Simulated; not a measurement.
# CH₂FGaO: single points with varied inputs

Aim: run CH₂FGaO under a spread of inputs, and see what each costs and gives.

Program: an electronic-structure code, Gaussian basis. Level of theory: the settings change from run to run. These are calculated values, not measurements.

## Step 1: The geometry

An earlier PBE0-D4/def2-TZVP relaxation fixed the geometry.

6 atoms, charge 0, spin multiplicity 1.

Atoms are counted from 1 here; the program's logs count them from 0.

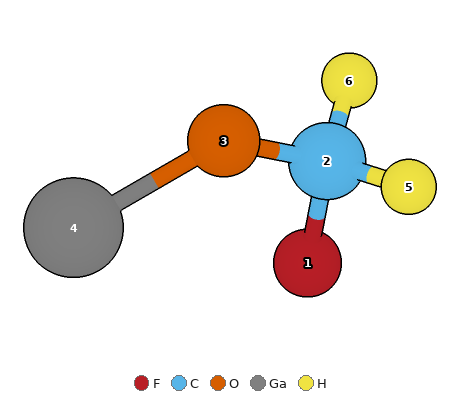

The structure; fluorine red, carbon blue, oxygen orange, gallium grey, hydrogen yellow; atoms are numbered from 1 in the order of the file.

## Step 2: PBEsol/cc-pVDZ

Set apart from the defaults: atoms shaken by 0.15 Å, relativity set to none.

File in.yaml:

```yaml
crystal:
  periodic: [false, false, false]
  atoms:
    - {symbol: F, position_ang: [-0.563766, -0.700200, -0.889006]}
    - {symbol: C, position_ang: [-0.424025, 0.432030, -0.276531]}
    - {symbol: O, position_ang: [0.569170, 0.061883, 1.074497]}
    - {symbol: Ga, position_ang: [1.943408, -1.412307, 0.690215]}
    - {symbol: H, position_ang: [-0.365218, 1.324073, -0.701595]}
    - {symbol: H, position_ang: [-1.673773, 0.472094, 0.854314]}
basis:
  gaussian: {orbitals: cc-pVDZ}
hamiltonian: {xc: {name: PBEsol}, pseudopotentials: {relativity: none}}
output: {forces: true}
```

Started as:

```console
dft run in.yaml --threads 2 --pin off --events-out ev --progress --plain --max-ram 4352MiB
```

Log:

```text
Functional definition: PBEsol
  name "PBEsol"
  cite "Perdew et al., Phys. Rev. Lett. 100, 136406 (2008) doi:10.1103/PhysRevLett.100.136406"
  cite "Perdew, Burke & Ernzerhof, Phys. Rev. Lett. 77, 3865 (1996) doi:10.1103/PhysRevLett.77.3865"
  parent pbesol
  exchange = pbesol_x
  correlation = pbesol_c
945 factors; their error is unknown
mean field evaluation 1: about -58128.1683 eV, gradient 5.7e1 eV
mean field evaluation 2: about -57964.9258 eV, gradient 1.9e2 eV
mean field evaluation 4: about -58132.3749 eV, gradient 3.1e1 eV
mean field evaluation 8: about -58135.0115 eV, gradient 3.8e-1 eV
mean field evaluation 16: about -58134.9720 eV, gradient 2.0e-3 eV
mean field -58134.97198405 eV, -2136.4208151144 hartree, gradient 2.5e-5 eV, S^2 0.000000; 0 other end points of the search recorded, 0 dependent functions left out
the calculation of the forces begins
reference -58134.97201862 eV, -2136.4208163851 hartree; 28, 28 occupied and 51, 51 virtual orbitals, 945 factors
Total energy: -58134.97201862 eV, -2136.4208163851 hartree
Atom 0 at    -0.563766    -0.700200    -0.889006 Å, force     0.023528    -0.664097    -2.048293 eV/Å
Atom 1 at    -0.424025     0.432030    -0.276531 Å, force    -1.744799    -5.962068    11.664308 eV/Å
Atom 2 at     0.569170     0.061883     1.074497 Å, force    -0.107950    -0.004141    -4.153499 eV/Å
Atom 3 at     1.943408    -1.412307     0.690215 Å, force    -1.426924     1.573970     0.406730 eV/Å
Atom 4 at    -0.365218     1.324073    -0.701595 Å, force     0.914951     4.630458    -2.858185 eV/Å
Atom 5 at    -1.673773     0.472094     0.854314 Å, force     2.341194     0.425878    -3.011062 eV/Å
Dipole moment:     0.169091    -0.030533    -0.366958 e Å
```

Wall time 1.2 s (2 threads of Arm Neoverse V1, shared host).

Largest force 13.215 eV/Å, dipole 1.95 D.

## Step 3: BHLYP/cc-pVTZ-DK

Set apart from the defaults: multiplicity 3, atoms shaken by 0.15 Å, D3(BJ) dispersion.

File in.yaml:

```yaml
crystal:
  periodic: [false, false, false]
  atoms:
    - {symbol: F, position_ang: [-0.522841, -0.742731, -1.065802]}
    - {symbol: C, position_ang: [-0.410025, 0.293264, -0.352818]}
    - {symbol: O, position_ang: [0.273206, -0.237004, 0.808820]}
    - {symbol: Ga, position_ang: [1.763195, -1.173969, 0.683619]}
    - {symbol: H, position_ang: [-0.271193, 1.171067, -0.720432]}
    - {symbol: H, position_ang: [-1.157368, 0.364448, 0.267654]}
basis:
  gaussian: {orbitals: cc-pVTZ-DK}
magnetization: {spin_polarized: true, initial_magnetization: 2}
hamiltonian: {xc: {name: BHLYP}, dispersion: d3bj}
output: {forces: true}
```

The command is unchanged.

Log, cut to the lines that bear on the results:

```text
Functional definition: BHLYP
  name "BHLYP"
  cite "Becke, J. Chem. Phys. 98, 1372 (1993) doi:10.1063/1.464304"
  cite "Becke, Phys. Rev. A 38, 3098 (1988) doi:10.1103/PhysRevA.38.3098"
  cite "Lee, Yang & Parr, Phys. Rev. B 37, 785 (1988) doi:10.1103/PhysRevB.37.785"
[...]
1125 factors; their error is unknown
[...]
mean field -58727.06042275 eV, -2158.1796639047 hartree, gradient 1.1e-5 eV, S^2 2.008043; 2 other end points of the search recorded, 0 dependent functions left out
[...]
reference -58727.06056585 eV, -2158.1796691634 hartree; 29, 27 occupied and 132, 134 virtual orbitals, 1125 factors
Total energy: -58727.21182907 eV, -2158.1852279843 hartree
Relativity: scalar
Atom 0 at    -0.522841    -0.742731    -1.065802 Å, force    -0.713740    -2.493832    -4.637954 eV/Å
Atom 1 at    -0.410025     0.293264    -0.352818 Å, force     1.534613    -4.955399     5.897325 eV/Å
Atom 2 at     0.273206    -0.237004     0.808820 Å, force     0.981625     2.002422     0.006517 eV/Å
Atom 3 at     1.763195    -1.173969     0.683619 Å, force     1.341745    -0.610813    -0.090660 eV/Å
Atom 4 at    -0.271193     1.171067    -0.720432 Å, force     2.610798     4.894567    -3.046531 eV/Å
Atom 5 at    -1.157368     0.364448     0.267654 Å, force    -5.755041     1.163055     1.871303 eV/Å
Dipole moment:    -0.078151     0.266177    -0.133782 e Å
```

It took 18 s on 2 threads of Arm Neoverse V1, shared host; peak memory 0.72 GiB.

Largest force 7.854 eV/Å, dipole 1.48 D, ⟨S²⟩ 2.008.

## Step 4: BLYP/STO-3G

Set apart from the defaults: charge +1, multiplicity 2, atoms shaken by 0.15 Å, D4 dispersion, high accuracy.

File in.yaml:

```yaml
crystal:
  periodic: [false, false, false]
  atoms:
    - {symbol: F, position_ang: [-0.585377, -0.841135, -1.190729]}
    - {symbol: C, position_ang: [-0.313122, 0.327479, -0.061825]}
    - {symbol: O, position_ang: [0.622369, -0.037051, 0.653859]}
    - {symbol: Ga, position_ang: [1.771898, -1.405088, 0.826543]}
    - {symbol: H, position_ang: [-0.235306, 1.088281, -0.767116]}
    - {symbol: H, position_ang: [-1.495442, 0.220159, 0.375371]}
basis:
  gaussian: {orbitals: STO-3G}
total_charge: 1
magnetization: {spin_polarized: true, initial_magnetization: 1}
hamiltonian: {xc: {name: BLYP}, dispersion: d4}
accuracy: high
output: {forces: true}
```

Launched as before.

Log, cut to the lines that bear on the results:

```text
Functional definition: BLYP
  name "BLYP"
  cite "Becke, Phys. Rev. A 38, 3098 (1988) doi:10.1103/PhysRevA.38.3098"
  cite "Lee, Yang & Parr, Phys. Rev. B 37, 785 (1988) doi:10.1103/PhysRevB.37.785"
[...]
577 factors; integrals over basis functions are off by at most 3.1e-8 eV
[...]
mean field -57503.32463762 eV, -2113.2082032790 hartree, gradient 4.5e-8 eV, S^2 0.752263; 10 other end points of the search recorded, 0 dependent functions left out
[...]
reference -57503.32467949 eV, -2113.2082048180 hartree; 28, 27 occupied and 7, 8 virtual orbitals, 577 factors
Total energy: -57503.54534094 eV, -2113.2163139766 hartree
Atom 0 at    -0.585377    -0.841135    -1.190729 Å, force     1.009901     1.080725     1.773563 eV/Å
Atom 1 at    -0.313122     0.327479    -0.061825 Å, force   -12.685783    -2.678765    -5.608683 eV/Å
Atom 2 at     0.622369    -0.037051     0.653859 Å, force    10.871395    -6.127068     6.788448 eV/Å
Atom 3 at     1.771898    -1.405088     0.826543 Å, force    -2.714937     3.106053    -0.535629 eV/Å
Atom 4 at    -0.235306     1.088281    -0.767116 Å, force     0.610324     3.748702    -2.015210 eV/Å
Atom 5 at    -1.495442     0.220159     0.375371 Å, force     2.909100     0.870352    -0.402489 eV/Å
Dipole moment:    -0.112968     0.208997     0.067529 e Å
```

Wall time 13 s (2 threads of Arm Neoverse V1, shared host).

Largest force 14.206 eV/Å, ⟨S²⟩ 0.752.

## Step 5: wB97X-V/pcseg-2

This run has density fitting with def2-universal-jkfit.

File in.yaml:

```yaml
crystal:
  periodic: [false, false, false]
  atoms:
    - {symbol: F, position_ang: [-0.487532, -0.732285, -1.049036]}
    - {symbol: C, position_ang: [-0.372521, 0.324032, -0.128247]}
    - {symbol: O, position_ang: [0.653479, 0.096618, 0.715257]}
    - {symbol: Ga, position_ang: [1.802993, -1.347935, 0.751010]}
    - {symbol: H, position_ang: [-0.218631, 1.228108, -0.730913]}
    - {symbol: H, position_ang: [-1.335687, 0.367562, 0.395829]}
basis:
  gaussian: {orbitals: pcseg-2, fitting: {mean_field: def2-universal-jkfit}}
hamiltonian: {xc: {name: wB97X-V}}
```

Launched as before.

Log, cut to the lines that bear on the results:

```text
Functional definition: wB97X-V
  name "wB97X-V"
  cite "Mardirossian & Head-Gordon, Phys. Chem. Chem. Phys. 16, 9904 (2014) doi:10.1039/C3CP54374A"
  cite "Becke, J. Chem. Phys. 107, 8554 (1997) doi:10.1063/1.475007"
  cite "Vydrov & Van Voorhis, J. Chem. Phys. 133, 244103 (2010) doi:10.1063/1.3521275"
[...]
      + integral(e_c_pw_opposite_spin*poly(b97_u_opposite, cos0, cos1)) + vv10(b, c)
531 factors; integrals over basis functions are off by at most 1.0e0 eV
531 factors; integrals over basis functions are off by at most 2.9e-5 eV
[...]
mean field -58208.94122518 eV, -2139.1391345879 hartree, gradient 1.9e-5 eV, S^2 0.000000; 0 other end points of the search recorded, 0 dependent functions left out
reference -58208.94122303 eV, -2139.1391345090 hartree; 28, 28 occupied and 133, 133 virtual orbitals, 531 factors
Total energy: -58208.94122303 eV, -2139.1391345090 hartree
```

Run time: 6.5 s. Hardware: 2 threads of Arm Neoverse V1, shared host; peak memory 0.4 GiB.

## Step 6: r2SCAN50/cc-pVDZ

Options: a point charge of 1.00 e beside it, D4 dispersion.

Changes to in.yaml since step 5:

```diff
@@ -10,3 +10,4 @@
 basis:
-  gaussian: {orbitals: pcseg-2, fitting: {mean_field: def2-universal-jkfit}}
-hamiltonian: {xc: {name: wB97X-V}}
+  gaussian: {orbitals: cc-pVDZ, point_charges: [{charge: 1.00, position_ang: [6.171, 0.550, 0.968]}]}
+hamiltonian: {xc: {name: r2SCAN50}, dispersion: d4}
+output: {forces: true}
```

Same command.

Log, cut to the lines that bear on the results:

```text
Functional definition: r2SCAN50
  name "r2SCAN50"
  cite "Bursch, Neugebauer, Ehlert & Grimme, J. Chem. Phys. 156, 134105 (2022) doi:10.1063/5.0086040"
  cite "Furness, Kaplan, Ning, Perdew & Sun, J. Phys. Chem. Lett. 11, 8208 (2020) doi:10.1021/acs.jpclett.0c02405"
  cite "Furness, Kaplan, Ning, Perdew & Sun, J. Phys. Chem. Lett. 11, 9248 (2020) doi:10.1021/acs.jpclett.0c03077"
  parent r2scan
[...]
795 factors; integrals over basis functions are off by at most 9.2e-4 eV
[...]
mean field -58205.54512904 eV, -2139.0143303566 hartree, gradient 3.5e-5 eV, S^2 0.000000; 0 other end points of the search recorded, 0 dependent functions left out
[...]
reference -58205.54513487 eV, -2139.0143305710 hartree; 28, 28 occupied and 51, 51 virtual orbitals, 795 factors
Total energy: -58205.57857053 eV, -2139.0155593088 hartree
Atom 0 at    -0.487532    -0.732285    -1.049036 Å, force     0.320646     0.467035     0.617805 eV/Å
Atom 1 at    -0.372521     0.324032    -0.128247 Å, force    -0.414836    -0.320310    -0.479413 eV/Å
Atom 2 at     0.653479     0.096618     0.715257 Å, force     0.380530    -0.491186    -0.112476 eV/Å
Atom 3 at     1.802993    -1.347935     0.751010 Å, force    -0.423909     0.460570    -0.081409 eV/Å
Atom 4 at    -0.218631     1.228108    -0.730913 Å, force     0.004735    -0.098250     0.100761 eV/Å
Atom 5 at    -1.335687     0.367562     0.395829 Å, force     0.160121     0.003161    -0.046415 eV/Å
Dipole moment:    -0.159389    -0.032080     0.082855 e Å
```

It took 3.4 s on 2 threads of Arm Neoverse V1, shared host.

Largest force 0.838 eV/Å, dipole 0.88 D.

## Step 7: wPBEh/def2-TZVPD

Set apart from the defaults: multiplicity 3, atoms shaken by 0.03 Å.

File in.yaml:

```yaml
crystal:
  periodic: [false, false, false]
  atoms:
    - {symbol: F, position_ang: [-0.481134, -0.775983, -1.072007]}
    - {symbol: C, position_ang: [-0.382089, 0.279320, -0.148148]}
    - {symbol: O, position_ang: [0.694817, 0.057887, 0.745084]}
    - {symbol: Ga, position_ang: [1.836660, -1.348069, 0.794249]}
    - {symbol: H, position_ang: [-0.299594, 1.242930, -0.753042]}
    - {symbol: H, position_ang: [-1.301081, 0.354608, 0.384246]}
basis:
  gaussian: {orbitals: def2-TZVPD}
magnetization: {spin_polarized: true, initial_magnetization: 2}
hamiltonian: {xc: {name: wPBEh}}
output: {forces: true}
```

Launched as before.

Log, cut to the lines that bear on the results:

```text
Functional definition: wPBEh
  name "wPBEh"
  cite "Heyd, Scuseria & Ernzerhof, J. Chem. Phys. 118, 8207 (2003) doi:10.1063/1.1564060"
  cite "Krukau, Vydrov, Izmaylov & Scuseria, J. Chem. Phys. 125, 224106 (2006) doi:10.1063/1.2404663"
  cite "Heyd & Scuseria, J. Chem. Phys. 120, 7274 (2004) doi:10.1063/1.1668634"
  cite "Ernzerhof & Perdew, J. Chem. Phys. 109, 3313 (1998) doi:10.1063/1.476928"
  cite "Perdew, Burke & Ernzerhof, Phys. Rev. Lett. 77, 3865 (1996) doi:10.1103/PhysRevLett.77.3865"
  parent pbe
[...]
1081 factors; their error is unknown
103 factors; integrals over basis functions are off by at most 1.3e-5 eV
[...]
mean field -58198.59332426 eV, -2138.7588562432 hartree, gradient 2.5e-7 eV, S^2 2.003741; 3 other end points of the search recorded, 0 dependent functions left out
[...]
reference -58198.59337291 eV, -2138.7588580308 hartree; 29, 27 occupied and 160, 162 virtual orbitals, 1081 factors
Total energy: -58198.59337291 eV, -2138.7588580308 hartree
Atom 0 at    -0.481134    -0.775983    -1.072007 Å, force    -0.069364     0.858012     0.684457 eV/Å
Atom 1 at    -0.382089     0.279320    -0.148148 Å, force     1.582508    -0.075667    -1.104528 eV/Å
Atom 2 at     0.694817     0.057887     0.745084 Å, force    -1.153135     0.751077    -0.828430 eV/Å
Atom 3 at     1.836660    -1.348069     0.794249 Å, force    -0.126244     0.020037    -0.139487 eV/Å
Atom 4 at    -0.299594     1.242930    -0.753042 Å, force     0.582751    -1.160144     0.671853 eV/Å
Atom 5 at    -1.301081     0.354608     0.384246 Å, force    -0.816516    -0.393315     0.716136 eV/Å
Dipole moment:    -0.012880     0.070883     0.059004 e Å
```

It took 35 s on 2 threads of Arm Neoverse V1, shared host; peak memory 0.85 GiB.

Largest force 1.931 eV/Å, dipole 0.45 D, ⟨S²⟩ 2.004.

## Step 8: revPBE/cc-pVTZ-DK

Options: density fitting with def2-universal-jkfit, D4 dispersion.

File in.yaml:

```yaml
crystal:
  periodic: [false, false, false]
  atoms:
    - {symbol: F, position_ang: [-0.487532, -0.732285, -1.049036]}
    - {symbol: C, position_ang: [-0.372521, 0.324032, -0.128247]}
    - {symbol: O, position_ang: [0.653479, 0.096618, 0.715257]}
    - {symbol: Ga, position_ang: [1.802993, -1.347935, 0.751010]}
    - {symbol: H, position_ang: [-0.218631, 1.228108, -0.730913]}
    - {symbol: H, position_ang: [-1.335687, 0.367562, 0.395829]}
basis:
  gaussian: {orbitals: cc-pVTZ-DK, fitting: {mean_field: def2-universal-jkfit}}
hamiltonian: {xc: {name: revPBE}, dispersion: d4}
output: {forces: true}
```

Launched as before.

Log, cut to the lines that bear on the results:

```text
Functional definition: revPBE
  name "revPBE"
  cite "Zhang & Yang, Phys. Rev. Lett. 80, 890 (1998) doi:10.1103/PhysRevLett.80.890"
  cite "Perdew, Burke & Ernzerhof, Phys. Rev. Lett. 77, 3865 (1996) doi:10.1103/PhysRevLett.77.3865"
[...]
531 factors; integrals over basis functions are off by at most 9.3e-1 eV
[...]
mean field -58731.69600077 eV, -2158.3500182548 hartree, gradient 6.2e-5 eV, S^2 0.000000; 0 other end points of the search recorded, 0 dependent functions left out
[...]
reference -58731.69604665 eV, -2158.3500199411 hartree; 28, 28 occupied and 133, 133 virtual orbitals, 531 factors
Total energy: -58732.05154093 eV, -2158.3630841147 hartree
Relativity: scalar
Atom 0 at    -0.487532    -0.732285    -1.049036 Å, force    -0.129252    -0.664242    -0.635491 eV/Å
Atom 1 at    -0.372521     0.324032    -0.128247 Å, force    -0.281635     0.391737     0.019994 eV/Å
Atom 2 at     0.653479     0.096618     0.715257 Å, force     0.321456     0.339113     0.577771 eV/Å
Atom 3 at     1.802993    -1.347935     0.751010 Å, force     0.329078    -0.407577     0.014849 eV/Å
Atom 4 at    -0.218631     1.228108    -0.730913 Å, force     0.029342     0.285406    -0.139024 eV/Å
Atom 5 at    -1.335687     0.367562     0.395829 Å, force    -0.268988     0.055564     0.161901 eV/Å
Dipole moment:     0.105499     0.000821     0.105096 e Å
```

Run time: 2 s. Hardware: 2 threads of Arm Neoverse V1, shared host.

Largest force 0.928 eV/Å, dipole 0.72 D.

## Step 9: BHLYP/def2-TZVP

Options: multiplicity 3, D4 dispersion, the search for lower states set to off.

Changes to in.yaml since step 8:

```diff
@@ -10,4 +10,6 @@
 basis:
-  gaussian: {orbitals: cc-pVTZ-DK, fitting: {mean_field: def2-universal-jkfit}}
-hamiltonian: {xc: {name: revPBE}, dispersion: d4}
+  gaussian: {orbitals: def2-TZVP}
+magnetization: {spin_polarized: true, initial_magnetization: 2}
+hamiltonian: {xc: {name: BHLYP}, dispersion: d4}
+scf: {lower_state_search: off}
 output: {forces: true}
```

Same command.

Log, cut to the lines that bear on the results:

```text
Functional definition: BHLYP
  name "BHLYP"
  cite "Becke, J. Chem. Phys. 98, 1372 (1993) doi:10.1063/1.464304"
  cite "Becke, Phys. Rev. A 38, 3098 (1988) doi:10.1103/PhysRevA.38.3098"
  cite "Lee, Yang & Parr, Phys. Rev. B 37, 785 (1988) doi:10.1103/PhysRevB.37.785"
[...]
1114 factors; their error is unknown
[...]
mean field -58207.70980866 eV, -2139.0938808656 hartree, gradient 9.5e-6 eV, S^2 2.004243; 0 other end points of the search recorded, 0 dependent functions left out
[...]
reference -58207.70995595 eV, -2139.0938862783 hartree; 29, 27 occupied and 124, 126 virtual orbitals, 1114 factors
Total energy: -58207.85288328 eV, -2139.0991387609 hartree
Atom 0 at    -0.487532    -0.732285    -1.049036 Å, force    -0.070259     0.703047     0.467468 eV/Å
Atom 1 at    -0.372521     0.324032    -0.128247 Å, force    -0.530132    -0.650364    -1.023012 eV/Å
Atom 2 at     0.653479     0.096618     0.715257 Å, force     0.682527    -0.313762     0.437355 eV/Å
Atom 3 at     1.802993    -1.347935     0.751010 Å, force    -0.555680     0.612685    -0.082865 eV/Å
Atom 4 at    -0.218631     1.228108    -0.730913 Å, force     0.062728    -0.309841     0.275967 eV/Å
Atom 5 at    -1.335687     0.367562     0.395829 Å, force     0.410817    -0.041765    -0.074913 eV/Å
Dipole moment:     0.099033    -0.000269     0.097861 e Å
Checks for a lower state left out: stability, starts, cluster_reference, orbital_swaps, neighbouring_geometries, increment
```

It took 4.4 s on 2 threads of Arm Neoverse V1, shared host; peak memory 0.41 GiB.

Largest force 1.323 eV/Å, dipole 0.67 D, ⟨S²⟩ 2.004.

## Step 10: PBE-QIDH/def2-TZVPP

Changes to in.yaml since step 9:

```diff
@@ -10,6 +10,4 @@
 basis:
-  gaussian: {orbitals: def2-TZVP}
-magnetization: {spin_polarized: true, initial_magnetization: 2}
-hamiltonian: {xc: {name: BHLYP}, dispersion: d4}
-scf: {lower_state_search: off}
+  gaussian: {orbitals: def2-TZVPP}
+hamiltonian: {xc: {name: PBE-QIDH}}
 output: {forces: true}
```

Launched as before.

Log, cut to the lines that bear on the results:

```text
Functional definition: PBE-QIDH
  name "PBE-QIDH"
  cite "Brémond, Sancho-García, Pérez-Jiménez & Adamo, J. Chem. Phys. 141, 031101 (2014) doi:10.1063/1.4890314"
  cite "Perdew, Burke & Ernzerhof, Phys. Rev. Lett. 77, 3865 (1996) doi:10.1103/PhysRevLett.77.3865"
[...]
1084 factors; integrals over basis functions are off by at most 9.6e-4 eV
[...]
mean field -58183.04124735 eV, -2138.1873279584 hartree, gradient 2.1e-6 eV, S^2 0.000000; 0 other end points of the search recorded, 0 dependent functions left out
12 core orbitals not correlated: weight in the atoms' cores, before any rotation towards them, 1.000 or more for the frozen orbitals, at most 0.000 for the correlated occupied ones
reference -58183.04125725 eV, -2138.1873283219 hartree; 16, 16 occupied and 141, 141 virtual orbitals, 1084 factors
second order -26.01153804 eV of doubles, -0.00000000 eV of singles
[...]
Total energy: -58191.71176993 eV, -2138.5059637859 hartree
Atom 0 at    -0.487532    -0.732285    -1.049036 Å, force     0.055245     0.249936     0.245623 eV/Å
Atom 1 at    -0.372521     0.324032    -0.128247 Å, force    -0.127608    -0.020980    -0.142520 eV/Å
Atom 2 at     0.653479     0.096618     0.715257 Å, force     0.051317    -0.186298    -0.091573 eV/Å
Atom 3 at     1.802993    -1.347935     0.751010 Å, force    -0.191411     0.214438    -0.025845 eV/Å
Atom 4 at    -0.218631     1.228108    -0.730913 Å, force    -0.026755    -0.230983     0.141285 eV/Å
Atom 5 at    -1.335687     0.367562     0.395829 Å, force     0.239213    -0.026113    -0.126970 eV/Å
Dipole moment:     0.109772     0.019552     0.123634 e Å
```

Wall time 12 s (2 threads of Arm Neoverse V1, shared host); peak memory 0.55 GiB.

Largest force 0.355 eV/Å, dipole 0.80 D.

## Step 11: The runs in one table

| level | charge | multiplicity | geometry | functions | energy (eV) | time |
| --- | --- | --- | --- | --- | --- | --- |
| PBEsol/cc-pVDZ | 0 | 1 | shaken | 79 | -58134.972 | 1.2 s |
| BHLYP/cc-pVTZ-DK | 0 | 3 | shaken | 161 | -58727.212 | 18 s |
| BLYP/STO-3G | 1 | 2 | shaken | 35 | -57503.545 | 13 s |
| wB97X-V/pcseg-2 | 0 | 1 | relaxed | 161 | -58208.941 | 6.5 s |
| r2SCAN50/cc-pVDZ | 0 | 1 | relaxed, point charge | 79 | -58205.579 | 3.4 s |
| wPBEh/def2-TZVPD | 0 | 3 | shaken | 189 | -58198.593 | 35 s |
| revPBE/cc-pVTZ-DK | 0 | 1 | relaxed | 161 | -58732.052 | 2 s |
| BHLYP/def2-TZVP | 0 | 3 | relaxed | 153 | -58207.853 | 4.4 s |
| PBE-QIDH/def2-TZVPP | 0 | 1 | relaxed | 169 | -58191.712 | 12 s |

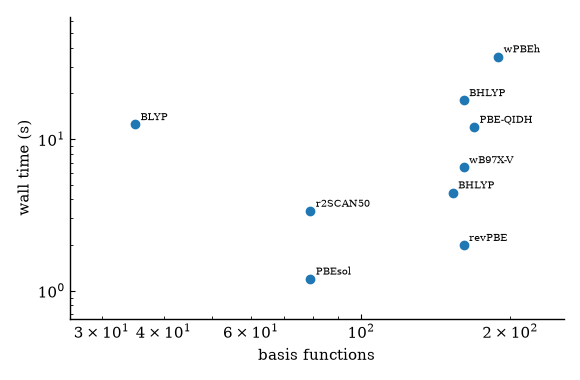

Wall time against the number of basis functions (shared host).

## Step 12: What came out

| quantity | value |
| --- | --- |
| runs | 9 |
| quickest | PBEsol/cc-pVDZ, 1.2 s |
| slowest | wPBEh/def2-TZVPD, 35 s |
| spread of total energies, same state and geometry | 540.3 eV |
| dipole, same state and geometry | 0.72 to 0.80 D |

**Reading.** Run time spans a factor of 29, from PBEsol/cc-pVDZ to wPBEh/def2-TZVPD. Total energies of the same state differ by 540 eV between levels (basis, cores and relativity included), so only differences within one level mean anything. At the PBE0-D4/def2-TZVP geometry and in the same state, other levels leave forces up to 0.93 eV/Å (revPBE/cc-pVTZ-DK), against 13.2 eV/Å where the atoms were moved. The dipole changes by 12 % between the lowest and highest value.
